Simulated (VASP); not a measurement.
# BeCo: a series over U

What does DFT+U do to BeCo? The start is a cell from a database of measured crystal structures.

Program: VASP 6.6.1. Level of theory: PBEsol, DFT+U (Co d 1 eV), spin-polarised from a ferromagnetic start (one magnetic atom a cell); plane waves and PAW (Co, Be), in the first sound run; inputs show where later runs differ. Results are calculated unless marked as measured.

**1. The structure**

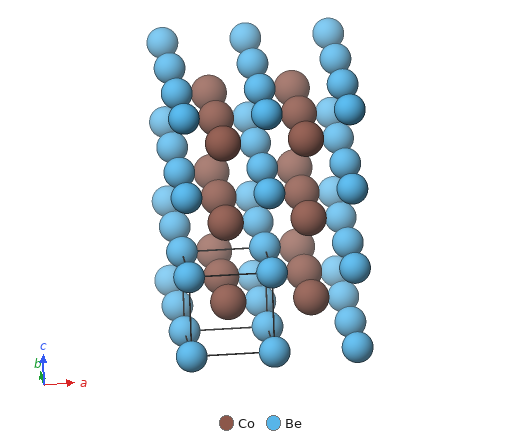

Start, viewed slightly off an axis; cobalt brown, beryllium blue. 2×3×3 cells are drawn. Some periodic images of atoms are drawn too.

Structure file:

```cif
data_structure
_symmetry_space_group_name_H-M 'Pm-3m'
_symmetry_Int_Tables_number 221
_cell_length_a 2.6060
_cell_length_b 2.6060
_cell_length_c 2.6060
_cell_angle_alpha 90.000
_cell_angle_beta 90.000
_cell_angle_gamma 90.000
_cell_volume 17.70
loop_
_atom_site_label
_atom_site_type_symbol
_atom_site_symmetry_multiplicity
_atom_site_Wyckoff_symbol
_atom_site_fract_x
_atom_site_fract_y
_atom_site_fract_z
_atom_site_occupancy
Co1 Co 1 b 0.50000 0.50000 0.50000 1
Be1 Be 1 a 0.00000 0.00000 0.00000 1
```

**2. Series over U, U 0**

U penalises partly filled orbitals; repeating the run over U shows how far moments and gap depend on it.

INCAR

```
SYSTEM = BeCo
PREC = Accurate
ENCUT = 350
EDIFF = 1E-06
NELM = 150
ISMEAR = 1
SIGMA = 0.1
LREAL = .FALSE.
ALGO = Normal
GGA = PS
NBANDS = 12
ISPIN = 2
MAGMOM = 2 0
LMAXMIX = 4
LORBIT = 11
LWAVE = .FALSE.
LCHARG = .FALSE.
KPAR = 2
AMIX = 0.2
BMIX = 1E-04
AMIX_MAG = 0.8
BMIX_MAG = 1E-04
NEDOS = 1200
LASPH = .TRUE.
```

POSCAR

```
BeCo
1.0
    2.6060000000      0.0000000000      0.0000000000
    0.0000000000      2.6060000000      0.0000000000
    0.0000000000      0.0000000000      2.6060000000
Co Be
1 1
Direct
    0.5000000000      0.5000000000      0.5000000000
    0.0000000000      0.0000000000      0.0000000000
```

KPOINTS

```
Automatic mesh
0
Gamma
7 7 7
0 0 0
```

PAW data sets: Co and Be (PBE family, release 64).

Run with:

```sh
> mpirun -np 2 vasp_std
```

The log of the run:

```text
[banner, memory and clock lines left out]
running    2 mpi-ranks, on    1 nodes
[...]
|                                                                             |
|               ----> ADVICE to this user running VASP <----                  |
|                                                                             |
|     You enforced a specific xc type in the INCAR file but a different       |
|     [... a line on the potential file left out ...]
|     I HOPE YOU KNOW WHAT YOU ARE DOING!                                     |
|                                                                             |

 LDA part: xc-table for (Slater+PW92), standard interpolation
 POSCAR, INCAR and KPOINTS ok, starting setup
[...]
entering main loop
       N       E                     dE             d eps       ncg     rms          rms(c)
DAV:   1     0.223995188786E+02    0.22400E+02   -0.42114E+03   968   0.786E+02
DAV:   2    -0.142482466412E+02   -0.36648E+02   -0.34137E+02  1008   0.154E+02
DAV:   3    -0.151549864717E+02   -0.90674E+00   -0.90140E+00  1096   0.295E+01
DAV:   4    -0.151640778699E+02   -0.90914E-02   -0.90887E-02  1128   0.266E+00
[...]
DAV:   8    -0.123806546855E+02    0.15519E-01   -0.18358E-02  1244   0.114E+00    0.121E+00
DAV:   9    -0.123667224066E+02    0.13932E-01   -0.26072E-02  1236   0.180E+00    0.578E-01
DAV:  10    -0.123683985326E+02   -0.16761E-02   -0.15728E-03  1280   0.368E-01    0.621E-01
[... 130 further cycles ...]
DAV: 141    -0.123649183632E+02   -0.15906E-03   -0.25910E-05  1044   0.543E-02    0.299E-01
DAV: 142    -0.123649169352E+02    0.14280E-05   -0.19037E-07   480   0.434E-03    0.299E-01
DAV: 143    -0.123649302430E+02   -0.13308E-04   -0.18816E-07   480   0.442E-03    0.300E-01
DAV: 144    -0.123647845668E+02    0.14568E-03   -0.20509E-05   876   0.489E-02    0.289E-01
[...]
DAV: 148    -0.123638361728E+02    0.34581E-05   -0.35819E-07   496   0.599E-03    0.234E-01
DAV: 149    -0.123638484329E+02   -0.12260E-04   -0.24030E-07   480   0.587E-03    0.234E-01
DAV: 150    -0.123639443658E+02   -0.95933E-04   -0.14065E-05   776   0.391E-02
|                                                                             |
|           W    W    AA    RRRRR   N    N  II  N    N   GGGG   !!!           |
|           W    W   A  A   R    R  NN   N  II  NN   N  G    G  !!!           |
|           W    W  A    A  R    R  N N  N  II  N N  N  G       !!!           |
|           W WW W  AAAAAA  RRRRR   N  N N  II  N  N N  G  GGG   !            |
|           WW  WW  A    A  R   R   N   NN  II  N   NN  G    G                |
|           W    W  A    A  R    R  N    N  II  N    N   GGGG   !!!           |
|                                                                             |
|     The electronic self-consistency was not achieved in the given           |
|     number of steps (NELM). The forces and other quantities evaluated       |
|     might not be reliable so examine the results carefully. If you find     |
|     spurious results, we suggest increasing NELM, if you were close to      |
|     convergence or switching to a different ALGO or adjusting the           |
|     density mixing parameters otherwise.                                    |
|                                                                             |

   1 F= -.12363944E+02 E0= -.12363484E+02  d E =-.138233E-02  mag=     0.5976
```

Run time: 32 s. Hardware: 2 MPI ranks of AMD EPYC 7R13 (Zen 3), shared host; peak memory 0.2 GiB.

The logs omit lines about the potential files and the build; timing stands in the text.

OUTCAR, selected parts (step 2):

```text
 spin component 1
 k-point     1 :       0.0000    0.0000    0.0000
  band No.  band energies     occupation
    ...
      2       5.7837      1.00000
      3       5.7837      1.00000
      4       8.3154      1.00000
      5       8.3154      1.00000
      6       8.3154      1.00000
      7      16.3094      0.00000
      8      16.3094      0.00000
      9      16.3094      0.00000
     10      23.7771      0.00000
     11      23.7771      0.00000
    ...

 k-point     2 :       0.1429    0.0000    0.0000
  band No.  band energies     occupation
    ...
      2       5.8241      1.00000
      3       5.8685      1.00000
      4       8.0587      1.00000
      5       8.0587      1.00000
      6       8.3332      1.00000
      7      14.3796      0.00000
      8      16.9663      0.00000
      9      16.9663      0.00000
     10      23.8164      0.00000
     11      25.8692      0.00000
    ...

  Total       -1.2625884     -1.2625884     -1.2625884      0.0000000      0.0000000      0.0000000
  in kB     -114.3007637   -114.3007637   -114.3007637      0.0000000      0.0000000      0.0000000
  external PRESSURE =    -114.3007637 kB  Pullay stress =       0.0000000 kB

 POSITION                                       TOTAL-FORCE (eV/Angst)
 -----------------------------------------------------------------------------------
      1.30300      1.30300      1.30300         0.000000      0.000000      0.000000
      0.00000      0.00000      0.00000         0.000000      0.000000      0.000000
 -----------------------------------------------------------------------------------
    total drift:                               -0.000000      0.000000      0.000000

  FREE ENERGIE OF THE ION-ELECTRON SYSTEM (eV)
  ---------------------------------------------------
  free  energy   TOTEN  =       -12.3639443658 eV

  energy  without entropy=      -12.3625620355  energy(sigma->0) =      -12.36348359

 magnetization (x)
# of ion       s       p       d       tot
------------------------------------------
    1       -0.001   0.008   0.573   0.580
    2       -0.007  -0.020   0.000  -0.027
--------------------------------------------------
tot         -0.008  -0.013   0.573   0.553

[... 24 further parts left out ...]
[key lines of the parts left out:]
E-fermi :   8.7460
```

The electronic loop did not meet EDIFF within NELM cycles, so this run is left out of the comparison.

**3. Series over U, u type 2, U 1**

This step: PBEsol, DFT+U (Co d 1 eV), spin-polarised from a ferromagnetic start (one magnetic atom a cell); plane waves and PAW (Co, Be) (VASP 6.6.1).

Changes to INCAR since step 2:

```diff
@@ -13,2 +13,9 @@
 MAGMOM = 2 0
+LDAU = .TRUE.
+LDAUTYPE = 2
+LDAUL = 2 -1
+LDAUU = 1 0
+LDAUJ = 0 0
+LDAUPRINT = 1
+LASPH = .TRUE.
 LMAXMIX = 4
@@ -23,2 +30 @@
 NEDOS = 1200
-LASPH = .TRUE.
```

POSCAR is that of step 2.

KPOINTS is that of step 2.

Run with:

```sh
> mpirun -np 2 vasp_std
```

The log of the run:

```text
[banner, memory and clock lines left out]
running    2 mpi-ranks, on    1 nodes
 distrk:  each k-point on    1 cores,    2 groups
 distr:  one band on    1 cores,    1 groups

 POSCAR found type information on POSCAR CoBe
 POSCAR found :  2 types and       2 ions
 [... a notice as in an earlier step ...]

 LDA part: xc-table for (Slater+PW92), standard interpolation
 POSCAR, INCAR and KPOINTS ok, starting setup
 FFT: planning ... GRIDC
 FFT: planning ... GRID_SOFT
 FFT: planning ... GRID
 WAVECAR not read
 entering main loop
       N       E                     dE             d eps       ncg     rms          rms(c)
DAV:   1     0.236186314742E+02    0.23619E+02   -0.42207E+03   968   0.787E+02
DAV:   2    -0.130808857719E+02   -0.36700E+02   -0.34201E+02  1008   0.154E+02
DAV:   3    -0.140078944517E+02   -0.92701E+00   -0.92172E+00  1100   0.299E+01
DAV:   4    -0.140171333442E+02   -0.92389E-02   -0.92363E-02  1128   0.269E+00
DAV:   5    -0.140174255191E+02   -0.29217E-03   -0.29217E-03  1144   0.454E-01    0.155E+01
DAV:   6    -0.115416534801E+02    0.24758E+01   -0.21073E+01  1068   0.609E+01    0.430E+00
DAV:   7    -0.114659043222E+02    0.75749E-01   -0.10818E+00  1116   0.134E+01    0.217E+00
DAV:   8    -0.114590421494E+02    0.68622E-02   -0.28907E-02  1292   0.147E+00    0.115E+00
DAV:   9    -0.114532718679E+02    0.57703E-02   -0.23248E-03  1176   0.535E-01    0.813E-01
DAV:  10    -0.114474563069E+02    0.58156E-02   -0.58594E-03  1076   0.731E-01    0.122E-01
DAV:  11    -0.114477511836E+02   -0.29488E-03   -0.12402E-03  1224   0.339E-01    0.554E-02
DAV:  12    -0.114477633858E+02   -0.12202E-04   -0.12119E-04  1280   0.102E-01    0.218E-02
DAV:  13    -0.114477639852E+02   -0.59943E-06   -0.19076E-05   992   0.426E-02    0.135E-02
DAV:  14    -0.114477662297E+02   -0.22444E-05   -0.10086E-05   856   0.303E-02    0.414E-03
DAV:  15    -0.114477659284E+02    0.30129E-06   -0.50536E-07   544   0.590E-03
   1 F= -.11447766E+02 E0= -.11448295E+02  d E =0.158653E-02  mag=     0.6667
```

Wall time 3.8 s (2 MPI ranks); peak memory 0.18 GiB.

OUTCAR, selected parts (step 3):

```text
The static configuration has the point symmetry O_h .

 Found     20 irreducible k-points:

   NELECT =      11.0000    total number of electrons

atom =   1  type =  1  l = 2

 onsite density matrix

spin component  1

  0.8612 -0.0000 -0.0000  0.0000  0.0000
 -0.0000  0.8612  0.0000 -0.0000  0.0000
 -0.0000  0.0000  0.7507 -0.0000 -0.0000
  0.0000 -0.0000 -0.0000  0.8612 -0.0000
  0.0000  0.0000 -0.0000 -0.0000  0.7507

spin component  2

  0.7101 -0.0000 -0.0000  0.0000  0.0000
 -0.0000  0.7101  0.0000  0.0000  0.0000
 -0.0000  0.0000  0.6271  0.0000 -0.0000
  0.0000  0.0000  0.0000  0.7101  0.0000
  0.0000  0.0000 -0.0000  0.0000  0.6271

 occupancies and eigenvectors

  o =  0.6271  v =  0.0000  0.0000  0.0000  0.0000  0.0000  0.0000 -0.0000  0.9997  0.0000 -0.0236      0.0000  0.0000  0.0000  0.0000  0.0000  0.0000  0.0000  0.0000  0.0000  0.0000
  o =  0.6271  v =  0.0000  0.0000  0.0000  0.0000  0.0000  0.0000  0.0000  0.0236  0.0000  0.9997      0.0000  0.0000  0.0000  0.0000  0.0000  0.0000  0.0000  0.0000  0.0000  0.0000
  o =  0.7101  v =  0.0000  0.0000  0.0000  0.0000  0.0000  0.0000 -0.7423 -0.0000 -0.6701  0.0000      0.0000  0.0000  0.0000  0.0000  0.0000  0.0000  0.0000  0.0000  0.0000  0.0000
  o =  0.7101  v =  0.0000  0.0000  0.0000  0.0000  0.0000  1.0000  0.0000  0.0000  0.0000  0.0000      0.0000  0.0000  0.0000  0.0000  0.0000  0.0000  0.0000  0.0000  0.0000  0.0000
  o =  0.7101  v =  0.0000  0.0000  0.0000  0.0000  0.0000  0.0000  0.6701  0.0000 -0.7423 -0.0000      0.0000  0.0000  0.0000  0.0000  0.0000  0.0000  0.0000  0.0000  0.0000  0.0000
  o =  0.7507  v =  0.0000  0.0000 -0.9945 -0.0000 -0.1046  0.0000  0.0000  0.0000  0.0000  0.0000      0.0000  0.0000  0.0000  0.0000  0.0000  0.0000  0.0000  0.0000  0.0000  0.0000
  o =  0.7507  v =  0.0000  0.0000 -0.1046 -0.0000  0.9945  0.0000  0.0000  0.0000  0.0000  0.0000      0.0000  0.0000  0.0000  0.0000  0.0000  0.0000  0.0000  0.0000  0.0000  0.0000
  o =  0.8612  v =  1.0000  0.0000  0.0000  0.0000  0.0000  0.0000  0.0000  0.0000  0.0000  0.0000      0.0000  0.0000  0.0000  0.0000  0.0000  0.0000  0.0000  0.0000  0.0000  0.0000
  o =  0.8612  v =  0.0000  0.3831  0.0000  0.9237 -0.0000  0.0000  0.0000  0.0000  0.0000  0.0000      0.0000  0.0000  0.0000  0.0000  0.0000  0.0000  0.0000  0.0000  0.0000  0.0000
  o =  0.8612  v =  0.0000 -0.9237 -0.0000  0.3831  0.0000  0.0000  0.0000  0.0000  0.0000  0.0000      0.0000  0.0000  0.0000  0.0000  0.0000  0.0000  0.0000  0.0000  0.0000  0.0000

 E-fermi :   8.6498

 spin component 1
 k-point     1 :       0.0000    0.0000    0.0000
  band No.  band energies     occupation
    ...
      2       5.6059      1.00000
      3       5.6059      1.00000
      4       8.0198      1.00000
      5       8.0198      1.00000
      6       8.0198      1.00000
      7      16.3031      0.00000
      8      16.3031      0.00000
      9      16.3031      0.00000
     10      23.6659      0.00000
     11      23.6659      0.00000
    ...

 k-point     2 :       0.1429    0.0000    0.0000
  band No.  band energies     occupation
    ...
      2       5.6566      1.00000
      3       5.6898      1.00000
      4       7.7690      1.00000
      5       7.7690      1.00000
      6       8.0374      1.00000
      7      14.3525      0.00000
      8      16.9480      0.00000
      9      16.9480      0.00000
     10      23.7192      0.00000
     11      25.7763      0.00000
    ...

 k-point     3 :       0.2857    0.0000    0.0000
  band No.  band energies     occupation
    ...
      2       5.5848      1.00000
      3       5.8841      1.00000
      4       7.2744      1.00000
      5       7.2744      1.00000
      6       8.0773      1.00000
      7      11.4774      0.00000
      8      18.6020      0.00000
      9      18.6020      0.00000
     10      23.8683      0.00000
     11      27.9970      0.00000
    ...

 k-point     4 :       0.4286    0.0000    0.0000
  band No.  band energies     occupation
    ...
      2       4.8479      1.00000
      3       6.0461      1.00000
      4       6.9279      1.00000
      5       6.9279      1.00000
      6       8.1093      1.00000
      7       9.8105     -0.00000
      8      20.5369      0.00000
      9      20.5369      0.00000
     10      24.0319      0.00000
     11      26.8364      0.00000
    ...

  Total       -1.0797369     -1.0797369     -1.0797369     -0.0000000     -0.0000000      0.0000000
  in kB      -97.7474182    -97.7474182    -97.7474182     -0.0000000     -0.0000000      0.0000000
  external PRESSURE =     -97.7474182 kB  Pullay stress =       0.0000000 kB

 POSITION                                       TOTAL-FORCE (eV/Angst)
 -----------------------------------------------------------------------------------
      1.30300      1.30300      1.30300         0.000000      0.000000      0.000000
      0.00000      0.00000      0.00000         0.000000      0.000000      0.000000
 -----------------------------------------------------------------------------------
    total drift:                                0.000000      0.000000      0.000000

  FREE ENERGIE OF THE ION-ELECTRON SYSTEM (eV)
  ---------------------------------------------------
  free  energy   TOTEN  =       -11.4477659284 eV

  energy  without entropy=      -11.4493524616  energy(sigma->0) =      -11.44829477

 total charge
# of ion       s       p       d       tot
------------------------------------------
    1        0.476   0.555   7.438   8.469
    2        0.451   0.708   0.000   1.159
--------------------------------------------------
tot          0.927   1.263   7.438   9.628

 magnetization (x)
# of ion       s       p       d       tot
------------------------------------------
    1       -0.002   0.009   0.702   0.709
    2       -0.009  -0.027   0.000  -0.036
--------------------------------------------------
tot         -0.010  -0.018   0.702   0.673

[... 8 parts as in an earlier step ...]

[... 9 further parts left out ...]
```

The cell holds one magnetic atom, so no antiferromagnetic order fits into it. The k-mesh is coarse for a metal. A U on the itinerant d states of such a compound is hard to justify; it moves the bands at the Fermi level and favours large moments. The PAW data sets were made with PBE, which is usual practice but a small mismatch for other functionals.

Numbers from this step:

```yaml
electronic_cycles: 15
electrons: 11
free_energy_toten: -11.45 eV
energy_at_zero_smearing: -11.45 eV
fermi_energy: 8.650 eV
moment_of_the_cell_from_the_last_line_of_the_log: 0.67 μB
metallic: yes
dos_at_the_fermi_level: 1.506 states/eV/cell
```

Spin moment in the PAW sphere by atom:

| atom | spin moment in the PAW sphere (μB) |
| --- | --- |
| Co1 | 0.709 |
| Be2 | -0.036 |

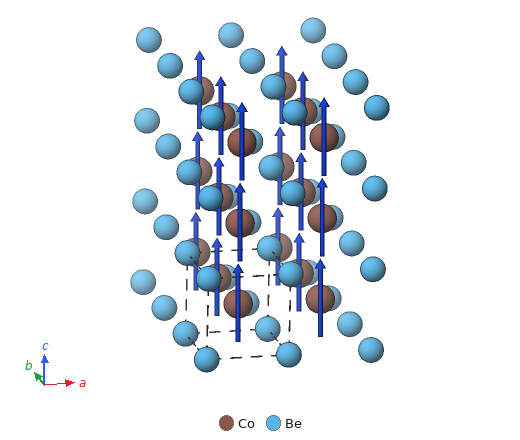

Spin moment in the PAW sphere as arrows, the longest 0.709 μB. Up and down stand for the sign. Arrows give size and sign along the axis of quantisation, drawn up and down the page. 2×3×3 cells are drawn. Some periodic images of atoms are drawn too.

The density of states has structure finer than the step of the table below, so its rows give means over 2 eV, whole bins alone (the curve runs from -11.1 to 7.91 eV). Peaks (eV: height): total up -3.0: 2.28, -2.6: 2.23, -1.3: 2.96, -1.1: 3.49; total down -2.0: 2.37, -0.5: 2.73, -0.4: 2.78, 0.1: 2.05; Co s up -7.5: 0.157, -7.2: 0.159, 6.5: 0.232, 7.5: 0.158; Co s down -7.5: 0.173, -7.2: 0.134, 6.9: 0.231, 7.8: 0.159; Co p up -3.8: 0.223, 1.5: 0.230, 3.0: 0.187, 3.3: 0.151.

Means over bins of 0.086 eV. The density of states by energy, zero at the Fermi level; means over each step; 7 of 12 lines; values in states/eV/cell:

| energy (eV) | total up | total down | Co s up | Co s down | Co p up | Co p down | Co d up |
| --- | --- | --- | --- | --- | --- | --- | --- |
| -10 | 0.0106 | 0.0104 | 0.00412 | 0.00397 | 1.5e-4 | 1.5e-4 | 1.3e-5 |
| -8 | 0.119 | 0.119 | 0.0378 | 0.0375 | 0.00779 | 0.00777 | 0.00224 |
| -6 | 0.172 | 0.152 | 0.0388 | 0.0363 | 0.0169 | 0.0152 | 0.0215 |
| -4 | 0.672 | 0.544 | 0.0283 | 0.0288 | 0.0491 | 0.0516 | 0.357 |
| -2 | 1.52 | 0.939 | 0.00990 | 0.00889 | 0.0510 | 0.0520 | 1.27 |
| 0 | 0.515 | 1.22 | 0.00603 | 0.0106 | 0.0251 | 0.0311 | 0.428 |
| 2 | 0.349 | 0.309 | 0.0148 | 0.0112 | 0.0431 | 0.0264 | 0.188 |
| 4 | 0.151 | 0.197 | 0.00300 | 0.00470 | 0.0285 | 0.0334 | 0.0511 |
| 6 | 0.235 | 0.241 | 0.0203 | 0.0189 | 0.0306 | 0.0325 | 0.0686 |

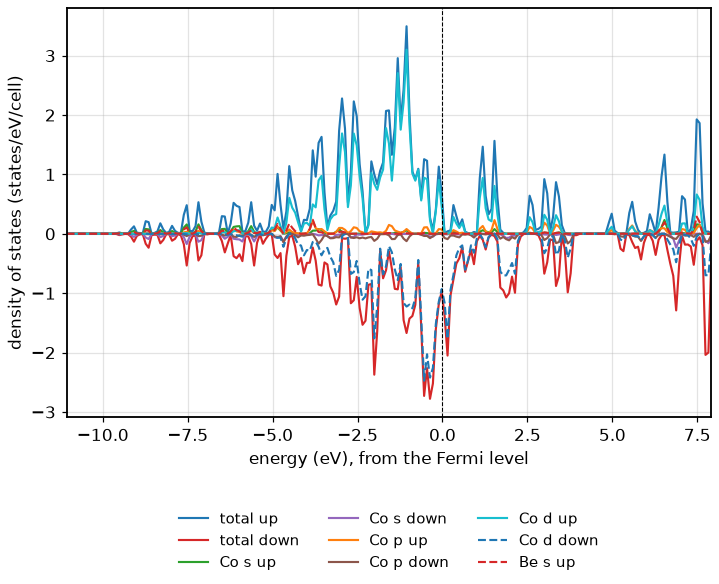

Density of states against energy. Down spins are drawn negative.

Energy at zero smearing: -11.44829 eV.

**4. Series over U, u type 2, U 2**

This step: PBEsol, DFT+U (Co d 2 eV), spin-polarised from a ferromagnetic start (one magnetic atom a cell); plane waves and PAW (Co, Be) (VASP 6.6.1).

Changes to INCAR since step 3:

```diff
@@ -16,3 +16,3 @@
 LDAUL = 2 -1
-LDAUU = 1 0
+LDAUU = 2 0
 LDAUJ = 0 0
```

POSCAR is that of step 3.

KPOINTS is that of step 3.

Run with:

```sh
> mpirun -np 2 vasp_std
```

The log of the run:

```text
[... set-up lines as in an earlier step ...]
 entering main loop
       N       E                     dE             d eps       ncg     rms          rms(c)
DAV:   1     0.248003038940E+02    0.24800E+02   -0.42301E+03   968   0.789E+02
DAV:   2    -0.119718517309E+02   -0.36772E+02   -0.34231E+02  1004   0.154E+02
DAV:   3    -0.129147612089E+02   -0.94291E+00   -0.93984E+00  1104   0.303E+01
DAV:   4    -0.129240535011E+02   -0.92923E-02   -0.92899E-02  1132   0.271E+00
[...]
DAV:  20    -0.105412642097E+02    0.10102E-03   -0.39953E-04  1072   0.167E-01    0.157E-02
DAV:  21    -0.105412686410E+02   -0.44312E-05   -0.39984E-06   884   0.208E-02    0.493E-03
DAV:  22    -0.105412689168E+02   -0.27586E-06   -0.20342E-07   520   0.505E-03
   1 F= -.10541269E+02 E0= -.10540811E+02  d E =-.137244E-02  mag=     0.5236
```

It took 5.2 s on 2 MPI ranks; peak memory 0.19 GiB; 9.3 s of CPU time.

Parts of OUTCAR (step 4):

```text
  Total       -1.3267807     -1.3267807     -1.3267807     -0.0000000     -0.0000000      0.0000000
  in kB     -120.1120296   -120.1120296   -120.1120296     -0.0000000     -0.0000000      0.0000000
  external PRESSURE =    -120.1120296 kB  Pullay stress =       0.0000000 kB

  FREE ENERGIE OF THE ION-ELECTRON SYSTEM (eV)
  ---------------------------------------------------
  free  energy   TOTEN  =       -10.5412689168 eV

  energy  without entropy=      -10.5398964771  energy(sigma->0) =      -10.54081144

 magnetization (x)
# of ion       s       p       d       tot
------------------------------------------
    1       -0.002   0.008   0.560   0.566
    2       -0.008  -0.024   0.000  -0.032
--------------------------------------------------
tot         -0.010  -0.016   0.560   0.534

[... 3 parts as in an earlier step ...]

[... 1 further part left out ...]
[key lines of the parts left out:]
E-fermi :   8.5441
```

Energy at zero smearing: -10.54081 eV.

The run ends at a pressure of -12.01 GPa.

[end of part 1 of 2]

[Lines on the potential files, build, host, timing and source positions are cut from VASP's logs without a mark.]

[Logs are printed without paths, hosts, clocks, repeated set-up lines and the standing remarks that a program may print on its own settings, such as how far it seeks lower states.]

[Hosts, paths, dates, database ids (printed as entryN), source tags and the programs' standing remarks are cut or masked in the printed files.]

[Runs that stopped without an error message from VASP are left out.]

[In band tables of VASP the shares of atoms and orbitals are scaled to a sum of 1 inside the atoms' spheres.]
